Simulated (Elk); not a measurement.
## Magnetic state of Ni3Sn2S2 from several starts

Does Ni3Sn2S2 prefer parallel or opposed moments, or none?

Main program and level: Elk 11.2.3 (patched build); PBEsol; all-electron APW+lo, Dirac cores, scalar-relativistic bands.

**1. The structure**

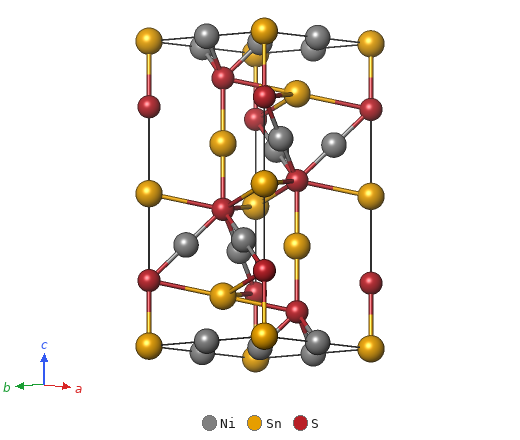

The cell as given, from a free direction (nickel grey, tin orange, sulfur red). This picture shows the conventional cell, with its axes. Bonds to atoms that aren't drawn are left out. Some periodic images of atoms are drawn too.

**2. Order 1, typed as ferro +++**

The parallel start comes first: it fits the smallest cell, keeps the most symmetry and shows whether parallel moments form.

The last three numbers of an atom's line are a seed field in its sphere. It points against the wanted moment and shrinks by the factor reducebf each loop.

Contents of elk.in:

```
tasks
  0

xctype
  22

reducebf
  0.5

epsengy
  1e-05

maxscl
  100

rgkmax
  7.0

nempty
  8

swidth
  0.003

lmaxi
  3

spinpol
  .true.

sppath
  './'

avec
  5.15843066133 2.97822133083 8.29502069205
  -5.15843066133 2.97822133083 8.29502069205
  0.00000000000 -5.95644266185 8.29502069205

atoms
  3
  'Ni.in'
  3
  0.0000000000 0.5000000000 0.5000000000   0.000000 0.000000 -0.050000
  0.5000000000 0.0000000000 0.5000000000   0.000000 0.000000 -0.050000
  0.5000000000 0.5000000000 0.0000000000   0.000000 0.000000 -0.050000
  'Sn.in'
  2
  0.5000000000 0.5000000000 0.5000000000   0.000000 0.000000 0.000000
  0.0000000000 0.0000000000 0.0000000000   0.000000 0.000000 0.000000
  'S.in'
  2
  0.2150000000 0.2150000000 0.2150000000   0.000000 0.000000 0.000000
  0.7850000000 0.7850000000 0.7850000000   0.000000 0.000000 0.000000

ngridk
  6 6 6
```

Run with:

```console
> OMP_NUM_THREADS=4 elk
```

Numbers of over 12 decimals in the logs are rounded to 6 here.

Output:

```text
Warning(init1): few empty states an atom for a second variation :    8.000000000
 they are its basis, with spin, DFT+U, afieldc (12 by default), in Hartree-Fock and RDMFT; 30 and more for pressures
Info(gndstate): no moment of its own; a second start begins; STATE.OUT holds the state before
Info(gndstate): the second start gave no lower state; one of another order, or behind a
 stronger field, isn't excluded
Warning(gndstate): core states of species 1 leak from the muffin-tin :   0.1028982021E-02
Warning(gndstate): core states of species 3 leak from the muffin-tin :   0.3061394350E-03

--- INFO.OUT ---
┌─────────────────────────┐
│ Elk code version 11.2.3 │
└─────────────────────────┘

All units are atomic (Hartree, Bohr, etc.)

┌─────────────────────────────────────────────────┐
│ Ground-state run starting from atomic densities │
└─────────────────────────────────────────────────┘

Lattice vectors :
   5.158430661       2.978221331       8.295020692
  -5.158430661       2.978221331       8.295020692
   0.000000000      -5.956442662       8.295020692

Reciprocal lattice vectors :
  0.6090210104      0.3516184443      0.2524882312
 -0.6090210104      0.3516184443      0.2524882312
 -0.1231638773E-16 -0.7032368886      0.2524882312

Unit cell volume      :    764.6158407
Brillouin zone volume :   0.3244115544

Muffin-tin inner radius fraction :   0.1000000000E-01

Nuclei treated as point charges

Species : 1 (Ni)
 parameters loaded from : Ni.in
 name : nickel
 nuclear charge    :   -28.00000000
 electronic charge :    28.00000000
 atomic mass :    106991.5231
 muffin-tin radius :    2.159075298
 number of radial points in muffin-tin :    993
 inner part over the whole radius :   0.9942039917E-02
 number on inner part of muffin-tin    :    699
 approximate nuclear radius :   0.7325707712E-04
 number of mesh points to nuclear radius :    337
 atomic positions (lattice), magnetic fields (Cartesian) :
  1 :   0.50000000  0.00000000  0.00000000    0.00000000  0.00000000 -0.05000000
  2 :   0.00000000  0.50000000  0.00000000    0.00000000  0.00000000 -0.05000000
  3 :   0.00000000  0.00000000  0.50000000    0.00000000  0.00000000 -0.05000000

Species : 2 (Sn)
 parameters loaded from : Sn.in
 name : tin
 nuclear charge    :   -50.00000000
 electronic charge :    50.00000000
 atomic mass :    216395.0922
 muffin-tin radius :    2.600000000
 number of radial points in muffin-tin :   1193
 inner part over the whole radius :   0.9914297220E-02
 number on inner part of muffin-tin    :    850
 approximate nuclear radius :   0.8828114845E-04
 number of mesh points to nuclear radius :    428
 atomic positions (lattice), magnetic fields (Cartesian) :
  1 :   0.00000000  0.00000000  0.00000000    0.00000000  0.00000000  0.00000000
  2 :   0.50000000  0.50000000  0.50000000    0.00000000  0.00000000  0.00000000

Species : 3 (S)
 parameters loaded from : S.in
 name : sulphur
 nuclear charge    :   -16.00000000
 electronic charge :    16.00000000
 atomic mass :    58450.91931
 muffin-tin radius :    1.979152356
 number of radial points in muffin-tin :    793
 inner part over the whole radius :   0.9827082281E-02
 number on inner part of muffin-tin    :    552
 approximate nuclear radius :   0.6195814986E-04
 number of mesh points to nuclear radius :    252
 atomic positions (lattice), magnetic fields (Cartesian) :
  1 :  -0.28500000 -0.28500000 -0.28500000    0.00000000  0.00000000  0.00000000
  2 :   0.28500000  0.28500000  0.28500000    0.00000000  0.00000000  0.00000000

Total number of atoms per unit cell :    7
Total muffin-tin volume :    338.6684211
 ratio of muffin-tin to unit cell volume :   0.4429262422

Spin treatment :
 spin-polarised
 global magnetic field (Cartesian) :    0.000000000       0.000000000       0.000000000
 collinear magnetisation in z-direction

Number of Bravais lattice symmetries :   12
Number of crystal symmetries         :   12
Crystal has inversion symmetry
Real symmetric eigensolver will be used

k-point grid :      6     6     6
k-point offset :    0.000000000       0.000000000       0.000000000
k-point set is reduced with full crystal symmetry group
Total number of k-points :       32

Muffin-tin radius times maximum |G+k| :    7.000000000
 using average radius
Maximum |G+k| for APW functions       :    3.133887889
Maximum (1/2)|G+k|²                   :    4.910626649
Maximum |G| for potential and density :    12.00000000
Constant for pseudocharge density :    8
 order of it for each species :   15  15  15
 order of it for pair densities of each species (exact exchange by exxq0 0: 15) :    9  13   6
Radial integration step length :    1

G-vector grid sizes :     40    40    40
Number of G-vectors :    22279

Maximum angular momentum used for
 APW functions            :    8
 outer part of muffin-tin :    6
 inner part of muffin-tin :    3

Total nuclear charge    :   -216.0000000
Total core charge       :    116.0000000
Total valence charge    :    100.0000000
Total excess charge     :    0.000000000
Total electronic charge :    216.0000000

Effective Wigner radius, rₛ :   0.9454392836

Number of empty states         :     56
Total number of valence states :    214
Total number of core states    :    116

Third-order local-orbitals added for an l without core states : T
Total number of local-orbitals :    110

Exchange-correlation functional :     22     0     0
 PBEsol, Phys. Rev. Lett. 100, 136406 (2008)
 gradient requirement :    1
 generalised gradient approximation (GGA)

Smearing type :    3
 Fermi-Dirac
Smearing width :   0.3000000000E-02
Effective electronic temperature (K) :    947.3250744

Mixing type :    3
 Broyden mixing, J. Phys. A: Math. Gen. 17, L317 (1984)

Kohn-Sham potential initialised from atomic data

┌──────────────────────────────┐
│ Self-consistent loop started │
└──────────────────────────────┘

┌─────────────────┐
│ Loop number : 1 │
└─────────────────┘

Energies :
 Fermi                       :     0.159211
 sum of occupied eigenvalues :     -10537.480058277
 electron kinetic            :      18444.940935776
 core electron kinetic       :      17456.317542463
 Coulomb                     :     -35590.885084880
 Coulomb potential           :     -28194.248085874
 nuclear-nuclear             :     -2138.4897792185
 electron-nuclear            :     -38765.816218701
 Hartree                     :      5313.4209130391
 Madelung                    :     -21493.761041944
 xc potential                :     -788.06527753408
 xc effective B-field        :    -0.24391987947746E-01
 external B-field            :      0.000000
 exchange                    :     -551.58730726837
 correlation                 :     -12.198857936842
[...]
xc effective B-field        :    -0.25768117671009E-01
 external B-field            :      0.000000
 exchange                    :     -551.46432218746
 correlation                 :     -12.197426133357
 electron entropic           :    -0.23845932691849E-02
 total energy                :     -17704.461612383
 (external B-field energy excluded from total)

Density of states at Fermi energy :    80.28872471
 (states/Hartree/unit cell)

Estimated indirect band gap :   0.2242292910E-02
 from k-point 2 to k-point 19
Estimated direct band gap   :   0.3966791869E-02
 at k-point 6

Charges :
 core                        :    116.0000000
 valence                     :    100.0000000
 interstitial                :    10.95240669
 muffin-tins (core leakage)
  species : 1 (Ni)
   atom 1                    :    27.34745489     (  0.1012633328E-02)
   atom 2                    :    27.34745489     (  0.1012633328E-02)
   atom 3                    :    27.34745489     (  0.1012633328E-02)
  species : 2 (Sn)
   atom 1                    :    47.74026852     (  0.7017584925E-04)
   atom 2                    :    47.77166492     (  0.7019834428E-04)
  species : 3 (S)
   atom 1                    :    13.74664760     (  0.3133272320E-03)
   atom 2                    :    13.74664760     (  0.3133272320E-03)
 total in muffin-tins        :    205.0475933
 total calculated charge     :    215.9950496
 total charge                :    216.0000000
 error                       :   0.4950429955E-02

Moments :
 interstitial                :  -0.2916943350
 muffin-tins
  species : 1 (Ni)
   atom 1                    :   0.5511542612
   atom 2                    :   0.5511542612
   atom 3                    :   0.5511542612
  species : 2 (Sn)
   atom 1                    :  -0.1204815169E-01
   atom 2                    :  -0.2442159763E-01
  species : 3 (S)
   atom 1                    :  -0.1070034823E-01
   atom 2                    :  -0.1070034823E-01
 total in muffin-tins        :    1.595592338
 total moment                :    1.303898003

RMS change in Kohn-Sham potential (target) :    3.947869538     (  0.1000000000E-05)
Absolute change in total energy (target)   :    5.271015841     (  0.1000000000E-04)

[... loops 3 to 38 left out ...]

┌──────────────────┐
│ Loop number : 39 │
└──────────────────┘

Energies :
 Fermi                       :     0.293506
 sum of occupied eigenvalues :     -10513.373392742
 electron kinetic            :      18434.366032121
 core electron kinetic       :      17457.146240392
 Coulomb                     :     -35580.711513766
 Coulomb potential           :     -28209.789620795
 nuclear-nuclear             :     -2138.4897792185
 electron-nuclear            :     -38729.542137009
 Hartree                     :      5287.3204024616
 Madelung                    :     -21475.816703369
 xc potential                :     -737.94980406822
 xc effective B-field        :    -0.88059438983757E-11
 external B-field            :      0.000000
 exchange                    :     -550.03816377262
 correlation                 :     -12.182943047529
 electron entropic           :    -0.30256268907604E-02
 total energy                :     -17708.569614092
 (external B-field energy excluded from total)

Density of states at Fermi energy :    99.19304159
 (states/Hartree/unit cell)

Estimated indirect band gap :   0.1897272211E-02
 from k-point 18 to k-point 5
Estimated direct band gap   :   0.7351867787E-02
 at k-point 5

Charges :
 core                        :    116.0000000
 valence                     :    100.0000000
 interstitial                :    11.67339902
 muffin-tins (core leakage)
  species : 1 (Ni)
   atom 1                    :    26.80591452     (  0.1028982021E-02)
   atom 2                    :    26.80591452     (  0.1028982021E-02)
   atom 3                    :    26.80591452     (  0.1028982021E-02)
  species : 2 (Sn)
   atom 1                    :    48.12075866     (  0.6670077805E-04)
   atom 2                    :    48.13795431     (  0.6685837434E-04)
  species : 3 (S)
   atom 1                    :    13.82507222     (  0.3061394368E-03)
   atom 2                    :    13.82507222     (  0.3061394368E-03)
 total in muffin-tins        :    204.3266010
 total calculated charge     :    215.9951288
 total charge                :    216.0000000
 error                       :   0.4871169981E-02

Moments :
 interstitial                :   0.3355322128E-05
 muffin-tins
  species : 1 (Ni)
   atom 1                    :  -0.1042581815E-04
   atom 2                    :  -0.1042581815E-04
   atom 3                    :  -0.1042581815E-04
  species : 2 (Sn)
   atom 1                    :   0.4413282699E-06
   atom 2                    :   0.3996509920E-06
  species : 3 (S)
   atom 1                    :  -0.4152042044E-06
   atom 2                    :  -0.4152042044E-06
 total in muffin-tins        :  -0.3126688359E-04
 total moment                :  -0.2791156146E-04

RMS change in Kohn-Sham potential (target) :   0.9467943944E-07 (  0.1000000000E-05)
Absolute change in total energy (target)   :   0.4119574442E-05 (  0.1000000000E-04)

Convergence targets achieved

┌──────────────────┐
│ Loop number : 40 │
└──────────────────┘

Energies :
 Fermi                       :     0.293506
 sum of occupied eigenvalues :     -10513.373392810
 electron kinetic            :      18434.366032293
 core electron kinetic       :      17457.146240380
 Coulomb                     :     -35580.711513988
 Coulomb potential           :     -28209.789620559
 nuclear-nuclear             :     -2138.4897792185
 electron-nuclear            :     -38729.542137696
 Hartree                     :      5287.3204029261
 Madelung                    :     -21475.816703709
 xc potential                :     -737.94980454444
 xc effective B-field        :    -0.87297432540042E-11
 external B-field            :      0.000000
 exchange                    :     -550.03816379767
 correlation                 :     -12.182943047792
 electron entropic           :    -0.30256268558813E-02
 total energy                :     -17708.569614168
 (external B-field energy excluded from total)

Density of states at Fermi energy :    99.19304037
 (states/Hartree/unit cell)

Estimated indirect band gap :   0.1897274077E-02
 from k-point 18 to k-point 5
Estimated direct band gap   :   0.7351870173E-02
 at k-point 5

Charges :
 core                        :    116.0000000
 valence                     :    100.0000000
 interstitial                :    11.67339901
 muffin-tins (core leakage)
  species : 1 (Ni)
   atom 1                    :    26.80591453     (  0.1028982021E-02)
   atom 2                    :    26.80591453     (  0.1028982021E-02)
   atom 3                    :    26.80591453     (  0.1028982021E-02)
  species : 2 (Sn)
   atom 1                    :    48.12075865     (  0.6670077825E-04)
   atom 2                    :    48.13795430     (  0.6685837358E-04)
  species : 3 (S)
   atom 1                    :    13.82507222     (  0.3061394350E-03)
   atom 2                    :    13.82507222     (  0.3061394350E-03)
 total in muffin-tins        :    204.3266010
 total calculated charge     :    215.9951288
 total charge                :    216.0000000
 error                       :   0.4871169978E-02

Moments :
 interstitial                :   0.3339736139E-05
 muffin-tins
  species : 1 (Ni)
   atom 1                    :  -0.1037995861E-04
   atom 2                    :  -0.1037995861E-04
   atom 3                    :  -0.1037995861E-04
  species : 2 (Sn)
   atom 1                    :   0.4389932905E-06
   atom 2                    :   0.3980527440E-06
  species : 3 (S)
   atom 1                    :  -0.4151967791E-06
   atom 2                    :  -0.4151967791E-06
 total in muffin-tins        :  -0.3113322335E-04
 total moment                :  -0.2779348721E-04

┌──────────────────────────────┐
│ Self-consistent loop stopped │
└──────────────────────────────┘

Warning : core states of species 1 leak from the muffin-tin :   0.1028982021E-02

Warning : core states of species 3 leak from the muffin-tin :   0.3061394350E-03

Wrote STATE.OUT
```

Wall time 13 min (4 threads of Arm Neoverse V2, shared host); peak memory 0.72 GiB; 49 min of CPU time.

The moments died away, and this build then starts once more from a stronger push, within the same count of loops. That gave no lower state.

The spin moment in the muffin-tin sphere vanishes on all atoms.

Read from the output:

* final state: non-magnetic

After 40 cycles the seed has died away: no moment is left.

[end of part 1 of 2]

[Logs and program files are shortened in this print: banners, set-up blocks, solver, clock and traceback lines can be left out without a mark of their own.]

[Logs are printed without paths, hosts, clocks, repeated set-up lines and the standing remarks that a program may print on its own settings, such as how far it seeks lower states.]

[Hosts, paths, dates, database ids (printed as entryN), source tags and the programs' standing remarks are cut or masked in the printed files.]

[Where a cell is said to come from a database of computed structures, the database is the Materials Project.]
